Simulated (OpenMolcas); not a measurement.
**Run report: Pr³⁺, multiconfigurational calculation**

System: Pr³⁺, among 8 point charges of −0.5 e at 2.26 Å, cube (Oh), whose field is part of the energies.
Method: state-averaged CASSCF, active space 2 electrons in the shell 4f, basis ANO-RCC-VDZP, DKH2 scalar Hamiltonian, spin-orbit coupling by RASSI with atomic mean-field integrals (OpenMolcas).

### Input file
```
&GATEWAY
Coord
1

Pr 0.0 0.0 0.0
Basis=ANO-RCC-VDZP
Group=XYZ
NoMove
AngMom=0.0 0.0 0.0
AMFI
XField
4 Angstrom 0
1.304812 1.304812 1.304812 -0.500000
1.304812 1.304812 -1.304812 -0.500000
1.304812 -1.304812 1.304812 -0.500000
1.304812 -1.304812 -1.304812 -0.500000
&SEWARD
&RASSCF
FileOrb=start.orb
Symmetry=1
Spin=3
nActEl=2 0 0
Inactive=15 12
Ras2=0 7
CIRoot=21 21 1
SDav=21
CIMx=300
Iter=120 100
PrWF=0.3
OrbListing=Nothing
MaxOrb=0
>>> COPY $Project.JobIph JOB001
&RASSCF
FileOrb=start.orb
Symmetry=1
Spin=1
nActEl=2 0 0
Inactive=15 12
Ras2=0 7
CIRoot=28 28 1
SDav=28
CIMx=300
Iter=120 100
PrWF=0.3
OrbListing=Nothing
MaxOrb=0
CIOnly
>>> COPY $Project.JobIph JOB002
&RASSI
NrOfJobIphs=2 21 27
1 2 3 4 5 6 7 8 9 10 11 12 13 14 15 16 17 18 19 20 21
1 2 3 4 5 6 7 8 9 10 11 12 13 14 15 16 17 18 19 20 21 22 23 24 25 26 27
IphNames
JOB001
JOB002
EJob
SpinOrbit
DIPRint=1.0
SOCoupling=1000.0
Subsets=2
Property=9
'ANGMOM' 1 'ANGMOM' 2 'ANGMOM' 3 'MLTPL  1' 1 'MLTPL  1' 2 'MLTPL  1' 3
'AMFI' 1 'AMFI' 2 'AMFI' 3
SOProperty=3
'ANGMOM' 1 'ANGMOM' 2 'ANGMOM' 3
```

The file start.orb holds starting orbitals from an earlier step. A driver script formed the levels outside the program, from RASSI's spin-orbit matrix and the active-space energies, averaged over the components of each term or state.

Command:
```bash
OMP_NUM_THREADS=1 MOLCAS_MEM=2252 MOLCAS_PROJECT=a pymolcas a.inp > a.log  # once for each step of the input, in one work folder
```

### Log (extracts)
```
--- SEWARD ---
Basis set label: PR.ANO-RCC...7S6P4D2F1G.

      Electronic valence basis set:
      ------------------
      Associated Effective Charge  59.000000 au
      Associated Actual Charge     59.000000 au
      Nuclear Model: Point charge

      Shell  nPrim  nBasis  Cartesian Spherical Contaminant
         s      25       7        X
         p      22       6        X
         d      15       4                 X
         f      11       2                 X
         g       4       1                 X
                  Relativistic Douglas-Kroll-Hess integrals:
                    - DKH order of Hamiltonian: 2
                    - DKH order of Properties : 0
                  Atomic mean-field integrals
--- RASSCF ---
Wave function specifications:
      -----------------------------

      Number of closed shell electrons          54
      Number of electrons in active shells       2
      Max number of holes in RAS1 space          0
      Max nr of electrons in RAS3 space          0
      Number of inactive orbitals               27
      Number of active orbitals                  7
      Number of secondary orbitals              34
      Spin quantum number                      1.0
      State symmetry                             1
Orbital specifications:
      -----------------------

      Symmetry species                           1   2
                                                ag  au
      Frozen orbitals                            0   0
      Inactive orbitals                         15  12
      Active orbitals                            0   7
      RAS1 orbitals                              0   0
      RAS2 orbitals                              0   7
      RAS3 orbitals                              0   0
      Secondary orbitals                        21  13
      Deleted orbitals                           0   0
      Number of basis functions                 36  32
      Number of CSFs                            21
      Number of root(s) required                21
      Iter CI   SX   CI       RASSCF       Energy    max ROT     max BLB   max BLB  Level Ln srch  Step   QN
          iter iter root      energy       change     param      element    value   shift minimum  type update
 Nr of preliminary CI iterations:   1
      Total energies have been shifted. Add                -9000.00 au
        1   1    7    0  -231.21226943    0.00E+00   8.08E-02   12  25 2 -1.78E-01*  0.30   0.00    SX    NO
        2   1    6    0  -231.26315872   -5.09E-02* -3.09E-02   12  25 1  5.56E-02*  0.51   0.00    SX    NO
        3   1    6    0  -231.26774743   -4.59E-03*  5.47E-03    8  24 2  1.29E-02*  0.45   0.00    SX    NO
        4   1    6    0  -231.26811436   -3.67E-04* -2.52E-03   12  25 1  3.95E-03*  0.47   0.00    SX    NO
        5   1    5    0  -231.26814980   -3.54E-05* -4.31E-04   11  21 2  1.51E-03*  0.47   0.92    QN   YES
        6   1    4    0  -231.26815373   -3.94E-06*  1.72E-04   11  21 2  4.04E-04*  0.47   1.32    QN   YES
        7   1    4    0  -231.26815404   -3.09E-07* -2.65E-05   12  16 2 -6.97E-05   0.47   1.04    QN   YES
        8   1    4    0  -231.26815405   -8.90E-09  -2.36E-05   12  16 2 -3.34E-05   0.47   1.81    QN   YES
      Convergence after  8 iterations
        9   1    4    0  -231.26815406   -2.90E-09  -2.36E-05   10  23 2 -3.49E-06   0.47   1.81    QN   YES
      Natural orbitals and occupation numbers for root  1
      sym 2:   0.603099   0.018301   0.603099  -0.000000   0.378600   0.018301   0.378600
      Natural orbitals and occupation numbers for root  2
      sym 2:  -0.000000   0.018317   0.018317   0.602903   0.378780   0.378780   0.602903
      Natural orbitals and occupation numbers for root  3
      sym 2:   0.602742   0.018205   0.602742   0.379052   0.018205   0.379052  -0.000000
::    RASSCF root number  1 Total energy:  -9231.29592594
::    RASSCF root number  2 Total energy:  -9231.29592594
::    RASSCF root number  3 Total energy:  -9231.29592594
::    RASSCF root number  4 Total energy:  -9231.29587473
::    RASSCF root number  5 Total energy:  -9231.29587473
::    RASSCF root number  6 Total energy:  -9231.29506116
::    RASSCF root number  7 Total energy:  -9231.29506116
::    RASSCF root number  8 Total energy:  -9231.29506116
::    RASSCF root number  9 Total energy:  -9231.29493616
::    RASSCF root number 10 Total energy:  -9231.29493616
::    RASSCF root number 11 Total energy:  -9231.29493616
::    RASSCF root number 12 Total energy:  -9231.26880822
::    RASSCF root number 13 Total energy:  -9231.26816032
::    RASSCF root number 14 Total energy:  -9231.26816032
::    RASSCF root number 15 Total energy:  -9231.26816032
::    RASSCF root number 16 Total energy:  -9231.26790498
::    RASSCF root number 17 Total energy:  -9231.26790498
::    RASSCF root number 18 Total energy:  -9231.26790498
::    RASSCF root number 19 Total energy:  -9231.16823728
::    RASSCF root number 20 Total energy:  -9231.16823728
::    RASSCF root number 21 Total energy:  -9231.16823728
--- RASSCF ---
Wave function specifications:
      -----------------------------

      Number of closed shell electrons          54
      Number of electrons in active shells       2
      Max number of holes in RAS1 space          0
      Max nr of electrons in RAS3 space          0
      Number of inactive orbitals               27
      Number of active orbitals                  7
      Number of secondary orbitals              34
      Spin quantum number                      0.0
      State symmetry                             1
Orbital specifications:
      -----------------------

      Symmetry species                           1   2
                                                ag  au
      Frozen orbitals                            0   0
      Inactive orbitals                         15  12
      Active orbitals                            0   7
      RAS1 orbitals                              0   0
      RAS2 orbitals                              0   7
      RAS3 orbitals                              0   0
      Secondary orbitals                        21  13
      Deleted orbitals                           0   0
      Number of basis functions                 36  32
      Number of CSFs                            28
      Number of root(s) required                28
      Iter CI   SX   CI       RASSCF       Energy    max ROT     max BLB   max BLB  Level Ln srch  Step   QN
          iter iter root      energy       change     param      element    value   shift minimum  type update
 Nr of preliminary CI iterations:   1
        1   1    0    0 -9231.20408533    0.00E+00   0.00E+00   13  26 2 -4.72E-03*  0.00   0.00    SX    NO
      Natural orbitals and occupation numbers for root  1
      sym 2:   0.814902   0.035667   0.804485   0.031104   0.000016   0.148078   0.165748
      Natural orbitals and occupation numbers for root  2
      sym 2:   0.007394   0.220287   0.774535   0.772575   0.217709   0.007499   0.000001
      Natural orbitals and occupation numbers for root  3
      sym 2:   0.009691   0.005257   0.001932   0.725952   0.278785   0.168069   0.810314
::    RASSCF root number  1 Total energy:  -9231.26481160
::    RASSCF root number  2 Total energy:  -9231.26481160
::    RASSCF root number  3 Total energy:  -9231.26481160
::    RASSCF root number  4 Total energy:  -9231.26460740
::    RASSCF root number  5 Total energy:  -9231.26460740
::    RASSCF root number  6 Total energy:  -9231.26411565
::    RASSCF root number  7 Total energy:  -9231.26411565
::    RASSCF root number  8 Total energy:  -9231.26411565
::    RASSCF root number  9 Total energy:  -9231.26343374
::    RASSCF root number 10 Total energy:  -9231.20005369
::    RASSCF root number 11 Total energy:  -9231.20005369
::    RASSCF root number 12 Total energy:  -9231.19890083
::    RASSCF root number 13 Total energy:  -9231.19890083
::    RASSCF root number 14 Total energy:  -9231.19890083
::    RASSCF root number 15 Total energy:  -9231.17968591
::    RASSCF root number 16 Total energy:  -9231.17968591
::    RASSCF root number 17 Total energy:  -9231.17963754
::    RASSCF root number 18 Total energy:  -9231.17963754
::    RASSCF root number 19 Total energy:  -9231.17963754
::    RASSCF root number 20 Total energy:  -9231.17951687
::    RASSCF root number 21 Total energy:  -9231.17849359
::    RASSCF root number 22 Total energy:  -9231.17849359
::    RASSCF root number 23 Total energy:  -9231.17849359
::    RASSCF root number 24 Total energy:  -9231.17830371
::    RASSCF root number 25 Total energy:  -9231.17830371
::    RASSCF root number 26 Total energy:  -9231.17830371
::    RASSCF root number 27 Total energy:  -9231.17808815
::    RASSCF root number 28 Total energy:  -9231.01186757
--- RASSI ---
SPIN-FREE ENERGIES:
  (Shifted by EMIN (a.u.) =      -9231.2959259351)

 SF State       Relative EMIN(au)   Rel lowest level(eV)    D:o, cm**(-1)      L_eff

     1             0.0000000000        0.0000000000              0.0000         5.0
     2             0.0000000000        0.0000000000              0.0000         5.0
     3             0.0000000000        0.0000000000              0.0000         5.0
     4             0.0000512090        0.0013934674             11.2391         5.0
     5             0.0000512090        0.0013934674             11.2391         5.0
     6             0.0008647791        0.0235318379            189.7971         5.0
     7             0.0008647791        0.0235318379            189.7971         5.0
     8             0.0008647791        0.0235318379            189.7971         5.0
     9             0.0009897772        0.0269332088            217.2310         5.0
    10             0.0009897772        0.0269332088            217.2310         5.0
    11             0.0009897772        0.0269332088            217.2310         5.0
    12             0.0271177191        0.7379107283           5951.6514         3.0
    13             0.0277656147        0.7555408652           6093.8480         3.0
    14             0.0277656147        0.7555408652           6093.8480         3.0
    15             0.0277656147        0.7555408652           6093.8480         3.0
    16             0.0280209509        0.7624889189           6149.8879         3.0
    17             0.0280209509        0.7624889189           6149.8879         3.0
    18             0.0280209509        0.7624889189           6149.8879         3.0
    22             0.0311143302        0.8466640570           6828.8062         4.0
    23             0.0311143302        0.8466640570           6828.8062         4.0
    24             0.0311143302        0.8466640570           6828.8062         4.0
    25             0.0313185368        0.8522208021           6873.6243         4.0
    26             0.0313185368        0.8522208021           6873.6243         4.0
    27             0.0318102812        0.8656018488           6981.5497         4.0
    28             0.0318102812        0.8656018488           6981.5497         4.0
    29             0.0318102812        0.8656018488           6981.5497         4.0
    30             0.0324921983        0.8841577571           7131.2132         4.0
    31             0.0958722450        2.6088166898          21041.5256         2.0
    32             0.0958722450        2.6088166898          21041.5256         2.0
    33             0.0970251013        2.6401875059          21294.5483         2.0
    34             0.0970251013        2.6401875059          21294.5483         2.0
    35             0.0970251013        2.6401875059          21294.5483         2.0
    36             0.1162400286        3.1630523145          25511.7374         6.0
    37             0.1162400286        3.1630523145          25511.7374         6.0
    38             0.1162883976        3.1643685039          25522.3532         6.0
    39             0.1162883976        3.1643685039          25522.3532         6.0
    40             0.1162883976        3.1643685039          25522.3532         6.0
    41             0.1164090635        3.1676519890          25548.8363         6.0
    42             0.1174323446        3.1954968854          25773.4205         6.0
    43             0.1174323446        3.1954968854          25773.4205         6.0
Eigenvalues of complex Hamiltonian:
   -----------------------------------
  (Shifted by EMIN (a.u.) =      -9231.2959259351)

 SO State       Relative EMIN(au)   Rel lowest level(eV)    D:o, cm**(-1)     J-value

     1            -0.0122103373        0.0000000000              0.0000         3.5
     2            -0.0122103373        0.0000000001              0.0000         3.0
     3            -0.0122103373        0.0000000000              0.0000         3.0
     4            -0.0115480728        0.0180211349            145.3503         3.4
     5            -0.0115480728        0.0180211347            145.3503         3.0
     6            -0.0114837887        0.0197703936            159.4590         1.9
     7            -0.0114837887        0.0197703942            159.4590         3.8
     8            -0.0114837887        0.0197703935            159.4590         3.6
     9            -0.0113999364        0.0220521301            177.8624         3.2
    10            -0.0016628477        0.2870118125           2314.9064         4.2
    11            -0.0016628477        0.2870118124           2314.9064         3.9
    12            -0.0016628477        0.2870118124           2314.9064         3.9
    13            -0.0016028294        0.2886449947           2328.0789         4.3
    14            -0.0016028294        0.2886449944           2328.0789         3.7
    15            -0.0011266269        0.3016031235           2432.5932         4.6
    16            -0.0011266269        0.3016031231           2432.5932         3.7
    17            -0.0011266269        0.3016031236           2432.5932         3.7
    18            -0.0010694257        0.3031596477           2445.1475         3.5
    19            -0.0010694257        0.3031596485           2445.1475         3.7
    20            -0.0010694257        0.3031596485           2445.1475         4.7
    21             0.0091417867        0.5810208920           4686.2495         4.8
    22             0.0092597628        0.5842311856           4712.1423         4.8
    23             0.0092597628        0.5842311856           4712.1423         4.7
    24             0.0092597628        0.5842311857           4712.1423         4.9
    25             0.0093191313        0.5858466839           4725.1722         5.7
    26             0.0093191313        0.5858466836           4725.1722         4.3
    27             0.0093191313        0.5858466839           4725.1722         4.3
    28             0.0099860629        0.6039948183           4871.5467         5.3
    29             0.0099860629        0.6039948178           4871.5467         4.3
    30             0.0100177670        0.6048575317           4878.5050         2.0
    31             0.0100177671        0.6048575325           4878.5050         5.8
    32             0.0100177670        0.6048575317           4878.5050         5.8
    33             0.0100793461        0.6065331821           4892.0200         4.8
    34             0.0191716218        0.8539466101           6887.5439         1.4
    35             0.0191716218        0.8539466100           6887.5439         1.8
    36             0.0191716218        0.8539466101           6887.5439         1.5
    37             0.0194009558        0.8601871063           6937.8769         1.3
    38             0.0194009558        0.8601871061           6937.8769         1.8
    39             0.0254778580        1.0255480379           8271.6028         3.0
    40             0.0254778580        1.0255480380           8271.6028         3.1
    41             0.0254778580        1.0255480379           8271.6028         2.8
Weights of the five most important spin-orbit-free states for each spin-orbit state.

 SO State  Total energy (au)           Spin-free states, spin, and weights
 -------------------------------------------------------------------------------------------------------
    1        -0.012210       3 1.0  0.3006    2 1.0  0.2991    5 1.0  0.2893    4 1.0  0.0815   23 0.0  0.0134
    2        -0.012210       1 1.0  0.3036    4 1.0  0.3032    2 1.0  0.2608    5 1.0  0.0676    3 1.0  0.0382
    3        -0.012210       1 1.0  0.2962    3 1.0  0.2637    5 1.0  0.1993    4 1.0  0.1715    2 1.0  0.0426
    4        -0.011548      10 1.0  0.2696   11 1.0  0.2606    3 1.0  0.1763    6 1.0  0.1147    2 1.0  0.0511
    5        -0.011548       9 1.0  0.3534    1 1.0  0.1373    2 1.0  0.1291   11 1.0  0.0930    8 1.0  0.0879
    6        -0.011484      11 1.0  0.2034    9 1.0  0.2033    6 1.0  0.1804    7 1.0  0.1422    4 1.0  0.1408
    7        -0.011484      11 1.0  0.2034   10 1.0  0.2032    5 1.0  0.1799    7 1.0  0.1799    8 1.0  0.1797
    8        -0.011484      10 1.0  0.2036    9 1.0  0.2033    6 1.0  0.1792    8 1.0  0.1429    4 1.0  0.1294
    9        -0.011400       7 1.0  0.3059    8 1.0  0.3059    6 1.0  0.3059   30 0.0  0.0242    3 1.0  0.0191
   10        -0.001663       5 1.0  0.4203    1 1.0  0.1595    2 1.0  0.1455   10 1.0  0.0505   11 1.0  0.0463
   11        -0.001663       4 1.0  0.3418    3 1.0  0.1688    5 1.0  0.1212    1 1.0  0.1032    2 1.0  0.0754
   12        -0.001663       4 1.0  0.3100    5 1.0  0.1530    3 1.0  0.1361    2 1.0  0.1265    1 1.0  0.0848
```

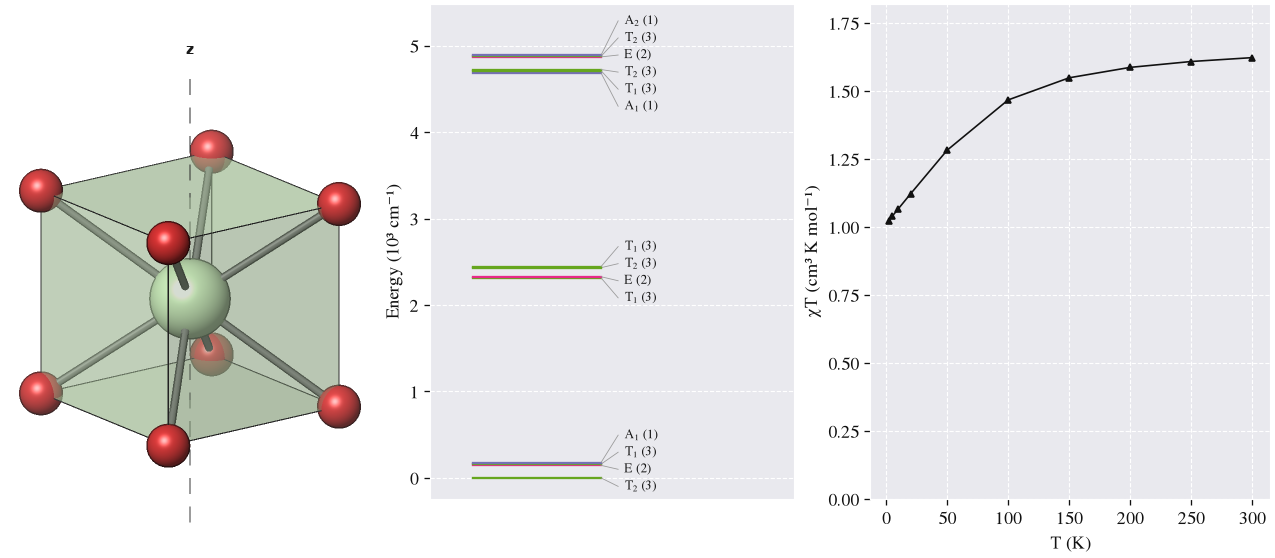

**Figure 1.** Pr³⁺ (4f²) among 8 point charges of −0.5 e at 2.26 Å, arranged as: cube (Oh), with its levels and susceptibility. Labels give the representation in O, Td, D4 or D3 as the site allows (double group for half-integer spin) where it could be assigned and, in brackets, the degeneracy; spin-free states, where drawn, share the zero of the spin-orbit levels. Powder susceptibility by Van Vleck's formula. The ground level is T₂, 3-fold degenerate, 97 % from states of spin multiplicity 3 (of the 28 states of multiplicity 1, 27 enter the spin-orbit step), effective J = 4.00, with |mJ| = 3 the largest share (58 %). The next level lies at 145 cm⁻¹ (E). The lowest J multiplet spreads over 178 cm⁻¹. χT is 1.02 cm³ K mol⁻¹ at 2 K and 1.62 at 300 K, an effective moment of 3.60 μB.

### Summary

- outcome: converged
- energy of the lowest spin-free term: −9231.29593 hartree
- energy of the lowest spin-orbit level: −9231.30814 hartree
- largest spread among components of a term: 0.0 cm⁻¹
- hardware: 1 CPU thread, shared host
- wall time: 7.6 s

### Remarks

Without dynamic correlation the splittings between terms come out too large, often by 20 to 50 %. Caveats: point charges have no covalency.
